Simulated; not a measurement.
# Majority and minority bands of monolayer CrO₂

A single sheet of CrO₂, cut from the crystal (space group Cmcm), with relaxed atoms (a = 2.864 Å and b = 2.980 Å in the plane at 61.3°). The run ends with a net moment of 2.0 μB a cell. Computed with LDA+U (a plane-wave cutoff of 420 eV and 14 × 14 × 1 k-points). Zero is the Fermi level.

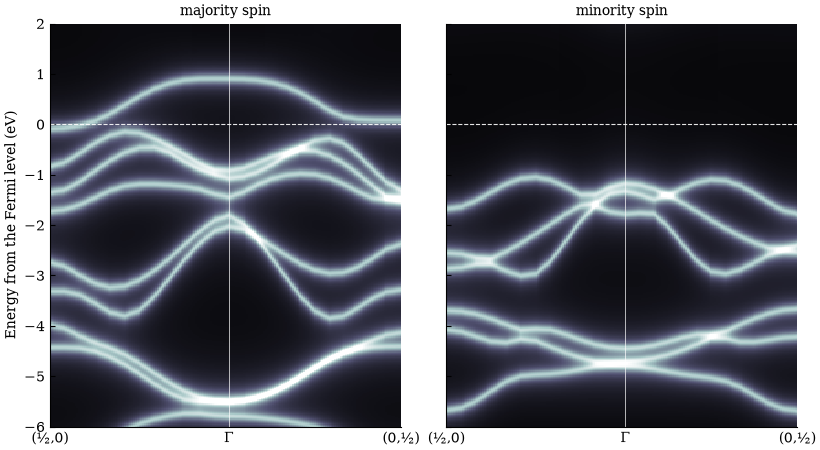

The minority spin has no states between −1.05 and 2.59 eV on this path, while the other one crosses the Fermi level: along these lines the crystal conducts with one spin alone. At Γ, 8 majority and 6 minority levels are filled in the window shown. The state was reached from one start with parallel moments; other magnetic orders weren't compared here. For this picture levels are drawn 160 meV wide (full width at half height), and joined by number between the computed points, so a crossing can look like a narrow gap; bright means much weight. Labels in brackets are fractions of the surface cell's reciprocal vectors. Whether CrO₂ takes this crystal structure at room conditions isn't tested here. Spin–orbit coupling is left out.

Measured cost: 3 min on 2 threads of Arm Neoverse N1, shared host (SCF, states at listed k-points, fields at the nuclei and DOS, LDA+U, spin-polarised, CrO2, 3 atoms, k-mesh 14×14×1, cutoff 420 eV).
